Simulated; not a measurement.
**CuO: single-point calculation (part 1 of 2)**

CuO (8 atoms in the cell), computed with DFT r2SCAN, scalar-relativistic, plane waves, PAW, spin-polarised.

The structure derives from a Materials Project entry. It belongs to a series of runs on one base structure; here: the relaxed cell repeated 2 times. Figures and captions count atoms from 1; the log counts them from 0 in places.

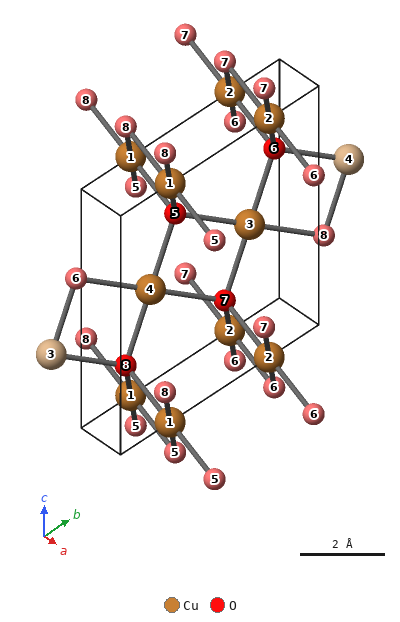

Fig. 1: The structure as given in the input (ball-and-stick view of the cell of the calculation, seen slightly off an axis; neighbours outside the cell are drawn fainter; atoms are numbered from 1 in the order of the input). An atom can appear more than once, as a periodic image. Near neighbours in the periodic cell (some may lie outside the picture): Cu has 4 O at 1.94 Å; O has 4 Cu at 1.94 Å.

The input:
```yaml
crystal:
  lattice:
    - [2.0380591312, -2.0447428885, 0.0]
    - [-4.0761182624, -4.0894857771, 0.0]
    - [-2.0380591312, -2.0447428885, -5.16111803]
  atoms:
    - { symbol: Cu, position: [0.0, 0.25, 1.0], spin: 0.69 }
    - { symbol: Cu, position: [0.0, 0.75, 1.0], spin: 0.69 }
    - { symbol: Cu, position: [0.5, 0.75, 0.5], spin: 0.69 }
    - { symbol: Cu, position: [0.5, 0.25, 0.5], spin: 0.69 }
    - { symbol: O, position: [0.5, 0.375, 0.75], spin: 0.36 }
    - { symbol: O, position: [0.5, 0.875, 0.75], spin: 0.36 }
    - { symbol: O, position: [0.5, 0.625, 0.25], spin: 0.36 }
    - { symbol: O, position: [0.5, 0.125, 0.25], spin: 0.36 }
basis:
  ecutwfc: 500
kpoints:
  mp_grid: { grid: [12, 8, 8] }
hamiltonian:
  xc: r2scan
scf:
  occupations: { method: gaussian, width: 0.15 }
output:
  forces: true
  stress: true
  eigenvalues: true
  populations: true
magnetization:
  spin_polarized: true
```

Launch command:
```bash
dft run input.yaml --threads 2 --pin off --max-ram 5120MiB --backend cpu --events-out ev --progress --plain --runs-dir out
```

What the program printed:
```
Engine: dft, x86_64-unknown-linux-gnu
Pseudopotentials: kind: paw
Pseudopotential: Cu, paw, valence charge 19, recommended cutoff 500 eV (meta_gga), Cu.paw
Pseudopotential: O, paw, valence charge 6, recommended cutoff 500 eV (meta_gga), O.paw
Functional definition: r2SCAN
  parameter k0 = 0.174
  parameter k1 = 0.065
  parameter a1 = 4.9479
  exchange = r2scan_x(k0 = k0, k1 = k1, a1 = a1)
  correlation = r2scan_c
Crystal: 8 atoms, lattice volume = 86.032 Å³
Basis set: ecut = 500 eV, 2159 PW (Γ), exchange–correlation on 96×180×180 points (64 copies of the dense FFT grid, shifted against one another)
Bands: 63, of which v1, the nominal top of the filled ones, is band 50 counted from 1 (49 counted from 0)
Symmetry: 8 space group operations
Space group: Cccm (ITA 66), of the structure as read, at distance tolerance 4.4e-5 Å
Magnetic group: BNS 66.491 (UNI 589), of the structure as read, at distance tolerance 4.4e-5 Å
k-points: 222 of 768
Non-local potential: Cu, projectors of the file, l = 0: 3, l = 1: 2, l = 2: 3, l = 3: 1
Non-local potential: O, projectors of the file, l = 0: 2, l = 1: 2, l = 2: 1
PAW form: soft (Blöchl's): semilocal exchange-correlation on the pseudo side does not see the compensation charge
PAW frozen core: Cu, regenerated for the run's functional (the file was generated under x = pbe(κ = 0.804, μ = 0.2195149727645171), c = pbe(β = 0.06672455060314922))
PAW frozen core: O, regenerated for the run's functional (the file was generated under x = pbe(κ = 0.804, μ = 0.2195149727645171), c = pbe(β = 0.06672455060314922))
PAW one-centre angular grid: Cu, 590 points (default); XC on 160 Gauss nodes
PAW one-centre angular grid: O, 302 points (default); XC on 160 Gauss nodes
Initial density: superposition of atomic densities (chi_scale 0.1, normalization cell, long waves kept (reshape's long-wave potential 0.00 eV rms))
Starting moments: Σ|m| = 4.2 μB on 8 of 8 sites
Initial wavefunctions: pseudopotential atomic-orbital guess
Functional: x = r2scan, c = r2scan; τ floored in thin density (d = 2e-4 eV/Å³)
iter 1 solved again at ethr=8.22e-4 eV; its pass at ethr=3.10e-3 eV (dr2=8.22e-1 eV) is discarded
SCF iter   1: F=—  HF=-28793.110645 eV  |F-HF|=—  |Δ(HF+E_count)|=         —  Δρ=5.75e-2 (↑4.00e-2 ↓5.75e-2)  dr2=8.28e-1  dr2_τ=4.97e-2  dr2_m=1.36e0  M=1.707 μB ∫|m|=1.926 μB  β_m=0.30  ethr=8.22e-4  ⟨swp⟩=1.3  Hψ=121515  notcnv=0
preconditioner: auto → Kerker (q_TF=auto, 2.798 Å⁻¹)  [metal: Δε(μ)=0.001 eV  Ē_g=13.722 eV  σ=0.150 eV  W_gap=0.00  n_scr=32 (ndim 8)  ℏωp=33.0 eV  f_vac=0.004  D(μ)=4.65/eV (n_scr^D=44)]
spin=Collinear: Kerker preconditioning applied to the charge; magnetization (m = ρ↑ − ρ↓) channel mixes plain (no charge-response kernel on spin).
SCF iter   2: F=—  HF=-28793.768082 eV  |F-HF|=—  |Δ(HF+E_count)|=   6.57e-1  Δρ=3.45e-2 (↑3.45e-2 ↓3.16e-2)  dr2=4.45e-1  dr2_τ=1.45e-2  dr2_m=5.12e-1  M=1.833 μB ∫|m|=2.020 μB  β_m=0.30  ethr=8.22e-4  ⟨swp⟩=2.0  Hψ=41576  notcnv=0  κ⁻¹=1.0e0(r=1)
spin-set hold released at iteration 2 (site moments show no strong build): the magnetisation degrees of freedom join the quasi-Newton model from the next iteration; the mixer history was kept
SCF iter   3: F=—  HF=-28794.140023 eV  |F-HF|=—  |Δ(HF+E_count)|=   3.72e-1  Δρ=2.46e-2 (↑2.46e-2 ↓2.34e-2)  dr2=3.23e-1  dr2_τ=7.81e-3  dr2_m=2.20e-1  M=1.888 μB ∫|m|=2.071 μB  β_m=1.20  ethr=4.45e-4  ⟨swp⟩=1.6  Hψ=33608  notcnv=0  defer=19  κ⁻¹=6.5e-2(r=2)
SCF iter   4: F=—  HF=-28794.635249 eV  |F-HF|=—  |Δ(HF+E_count)|=   4.95e-1  Δρ=1.21e-2 (↑6.25e-3 ↓1.21e-2)  dr2=1.38e-1  dr2_τ=1.20e-3  dr2_m=1.39e-2  M=2.203 μB ∫|m|=2.374 μB  β_m=1.20  ethr=3.23e-4  ⟨swp⟩=2.0  Hψ=41259  notcnv=0  defer=19  κ⁻¹=3.2e-3(r=3)
SCF iter   5: F=—  HF=-28794.655297 eV  |F-HF|=—  |Δ(HF+E_count)|=   2.00e-2  Δρ=8.80e-3 (↑4.11e-3 ↓8.80e-3)  dr2=6.65e-2  dr2_τ=6.73e-4  dr2_m=9.53e-3  M=2.451 μB ∫|m|=2.625 μB  β_m=1.20  ethr=1.38e-4  ⟨swp⟩=1.1  Hψ=30863  notcnv=0  defer=2352  κ⁻¹=3.1e-3(r=4)
SCF iter   6: F=—  HF=-28794.683910 eV  |F-HF|=—  |Δ(HF+E_count)|=   2.86e-2  Δρ=3.83e-3 (↑2.76e-3 ↓3.83e-3)  dr2=9.36e-3  dr2_τ=1.56e-4  dr2_m=6.11e-3  M=3.076 μB ∫|m|=3.279 μB  β_m=1.20  ethr=6.65e-5  ⟨swp⟩=2.0  Hψ=46277  notcnv=0  defer=2834  κ⁻¹=3.0e-3(r=5)
SCF iter   7: F=—  HF=-28794.713801 eV  |F-HF|=—  |Δ(HF+E_count)|=   2.99e-2  Δρ=2.62e-3 (↑2.62e-3 ↓1.42e-3)  dr2=2.88e-3  dr2_τ=6.36e-5  dr2_m=1.95e-3  M=3.323 μB ∫|m|=3.555 μB  β_m=1.20  ethr=9.36e-6  ⟨swp⟩=2.0  Hψ=44832  notcnv=0  defer=2991  κ⁻¹=4.9e-4(r=6)
SCF iter   8: F=—  HF=-28794.752972 eV  |F-HF|=—  |Δ(HF+E_count)|=   3.92e-2  Δρ=2.45e-3 (↑2.45e-3 ↓1.15e-3)  dr2=3.25e-3  dr2_τ=3.61e-5  dr2_m=9.23e-4  M=3.452 μB ∫|m|=3.710 μB  β_m=1.20  ethr=2.88e-6  ⟨swp⟩=2.0  Hψ=50250  notcnv=0  defer=2998  κ⁻¹=8.2e-5(r=7)
SCF iter   9: F=—  HF=-28794.801651 eV  |F-HF|=—  |Δ(HF+E_count)|=   4.87e-2  Δρ=1.59e-3 (↑1.59e-3 ↓7.86e-4)  dr2=1.82e-3  dr2_τ=1.38e-5  dr2_m=3.21e-4  M=3.600 μB ∫|m|=3.898 μB  β_m=1.20  ethr=2.88e-6  ⟨swp⟩=2.0  Hψ=47583  notcnv=0  defer=2998  κ⁻¹=4.9e-5(r=8)
SCF iter  10: F=—  HF=-28794.826362 eV  |F-HF|=—  |Δ(HF+E_count)|=   2.47e-2  Δρ=1.14e-3 (↑1.14e-3 ↓6.13e-4)  dr2=5.24e-4  dr2_τ=1.16e-5  dr2_m=4.38e-4  M=3.753 μB ∫|m|=4.103 μB  β_m=1.20  ethr=1.82e-6  ⟨swp⟩=2.0  Hψ=48178  notcnv=0  defer=2998  κ⁻¹=5.5e-5(r=8)
SCF iter  11: F=—  HF=-28794.826745 eV  |F-HF|=—  |Δ(HF+E_count)|=   3.83e-4  Δρ=6.24e-4 (↑3.38e-4 ↓6.24e-4)  dr2=5.23e-4  dr2_τ=2.75e-6  dr2_m=3.37e-5  M=3.739 μB ∫|m|=4.081 μB  β_m=1.20  ethr=5.24e-7  ⟨swp⟩=2.0  Hψ=39263  notcnv=0  defer=2996  κ⁻¹=3.2e-5(r=8)
SCF iter  12: F=—  HF=-28794.826460 eV  |F-HF|=—  |Δ(HF+E_count)|=   2.85e-4  Δρ=5.85e-4 (↑5.85e-4 ↓4.37e-4)  dr2=1.16e-4  dr2_τ=3.66e-6  dr2_m=1.66e-4  M=3.760 μB ∫|m|=4.111 μB  β_m=1.20  ethr=5.23e-7  ⟨swp⟩=2.0  Hψ=46295  notcnv=0  defer=2996  κ⁻¹=2.4e-4(r=8)
SCF iter  13: F=—  HF=-28794.826054 eV  |F-HF|=—  |Δ(HF+E_count)|=   4.06e-4  Δρ=3.52e-4 (↑1.48e-4 ↓3.52e-4)  dr2=3.32e-5  dr2_τ=8.56e-7  dr2_m=4.21e-5  M=3.756 μB ∫|m|=4.105 μB  β_m=1.20  ethr=1.16e-7  ⟨swp⟩=2.0  Hψ=47380  notcnv=0  defer=2996  κ⁻¹=1.2e-4(r=8)
SCF iter  14: F=—  HF=-28794.826735 eV  |F-HF|=—  |Δ(HF+E_count)|=   6.81e-4  Δρ=1.48e-4 (↑1.30e-4 ↓1.48e-4)  dr2=7.54e-6  dr2_τ=1.87e-7  dr2_m=1.13e-5  M=3.751 μB ∫|m|=4.097 μB  β_m=1.20  ethr=3.32e-8  ⟨swp⟩=2.0  Hψ=47256  notcnv=0  defer=2996  κ⁻¹=4.1e-4(r=8)
SCF iter  15: F=—  HF=-28794.826835 eV  |F-HF|=—  |Δ(HF+E_count)|=   9.92e-5  Δρ=1.15e-4 (↑8.69e-5 ↓1.15e-4)  dr2=5.36e-6  dr2_τ=1.11e-7  dr2_m=5.82e-6  M=3.748 μB ∫|m|=4.094 μB  β_m=1.20  ethr=7.54e-9  ⟨swp⟩=2.0  Hψ=47259  notcnv=0  defer=2996  κ⁻¹=1.3e-4(r=8)
SCF iter  16: F=—  HF=-28794.826911 eV  |F-HF|=—  |Δ(HF+E_count)|=   7.69e-5  Δρ=3.75e-5 (↑2.64e-5 ↓3.75e-5)  dr2=6.37e-7  dr2_τ=1.54e-8  dr2_m=4.25e-7  M=3.743 μB ∫|m|=4.086 μB  β_m=1.20  ethr=5.36e-9  ⟨swp⟩=2.0  Hψ=47304  notcnv=0  defer=2996  κ⁻¹=3.6e-5(r=8)
SCF iter  17: F=—  HF=-28794.826910 eV  |F-HF|=—  |Δ(HF+E_count)|=   1.03e-6  Δρ=1.55e-5 (↑1.35e-5 ↓1.55e-5)  dr2=2.90e-7  dr2_τ=4.08e-9  dr2_m=2.19e-8  M=3.742 μB ∫|m|=4.084 μB  β_m=1.20  ethr=6.37e-10  ⟨swp⟩=2.0  Hψ=47341  notcnv=0  defer=2996  κ⁻¹=1.3e-5(r=8)
SCF iter  18: F=-28794.826912 eV  HF=-28794.826912 eV  |F-HF|=9.93e-8  |Δ(HF+E_count)|=   1.49e-6  Δρ=6.43e-6 (↑5.77e-6 ↓6.43e-6)  dr2=5.50e-8  dr2_τ=8.09e-10  dr2_m=3.46e-9  M=3.743 μB ∫|m|=4.085 μB  ethr=1.00e-10  ⟨swp⟩=6.8  Hψ=125809  notcnv=0
SCF 1 converged in 18 iterations: F = -28794.826912 eV  dr2 = 5.50e-8
  greatest PAW one-centre occupation: 1.000 electrons in one spin orbital (limit 2), on the Cu atom at site 3 (counted from 0), in its partial waves of l = 0
```

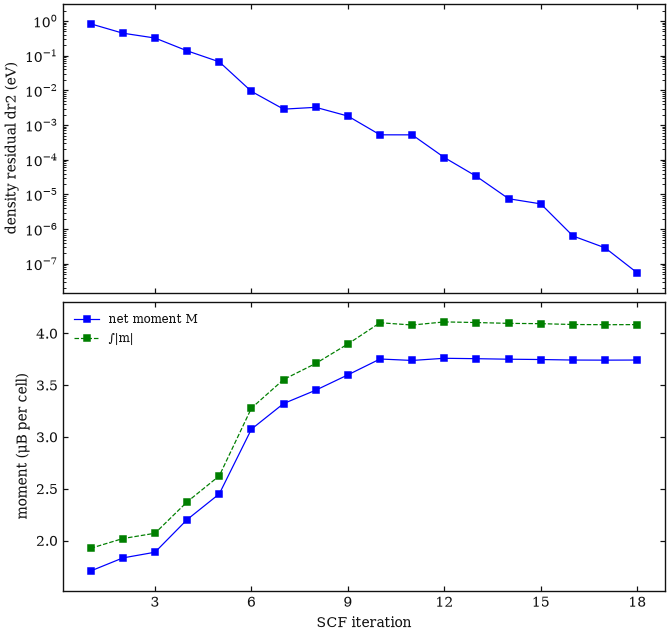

Fig. 2: Convergence of the self-consistent field: density residual dr2 and magnetic moment against the SCF iteration. The residual falls almost steadily, with no more than small rises. The net moment goes from 1.7 to 3.7 μB per cell.

```
this state was not tested for a lower state beside it, because the mixer in use, unlike msr1, does not test its closes by its own steps (another_mixer; see scf.mixing.algorithm and scf.lower_state_search)
SCF converged after 18 iterations
Magnetization: 3.7427 μB (51.8713 up, 48.1287 down)
Absolute magnetization: 4.0496 μB (∫|ρ↑−ρ↓|, with the PAW one-centre terms)
Spin contamination: 0.0178 ħ² per cell (⟨S²⟩ above its minimum at these occupations)
Per-site moments (μB) at R_I (Å): [(0.6217473548152296, 0.7986415294307447), (0.6217473548152302, 0.7986415294307446), (0.6217668899718193, 0.7986415294361903), (0.6217668899718188, 0.7986415294361903), (0.32234289864168497, 0.7986415294307447), (0.32234289864168464, 0.7986415294307446), (0.3223428986416847, 0.7986415294307446), (0.3223428986416848, 0.7986415294307447)]
Free energy (F): -28794.826912 eV
Harris-Foulkes:  -28794.826912 eV  (|F-HF|=9.93e-8)
Internal energy: -28794.811557 eV  (E = F + TS)
E sigma→0 (E₀):  -28794.819235 eV
Entropy (-TS):   -0.015355 eV (-1.919 meV/atom)
Fermi energy:    11.128326 eV
```

Run time: the r2SCAN single point behind this (8 atoms in its input) took 2.1 min of wall time on 2 threads of Intel Xeon 6975P-C (Granite Rapids), with a peak memory of 2 GiB. The host was shared, and the program was a development build.
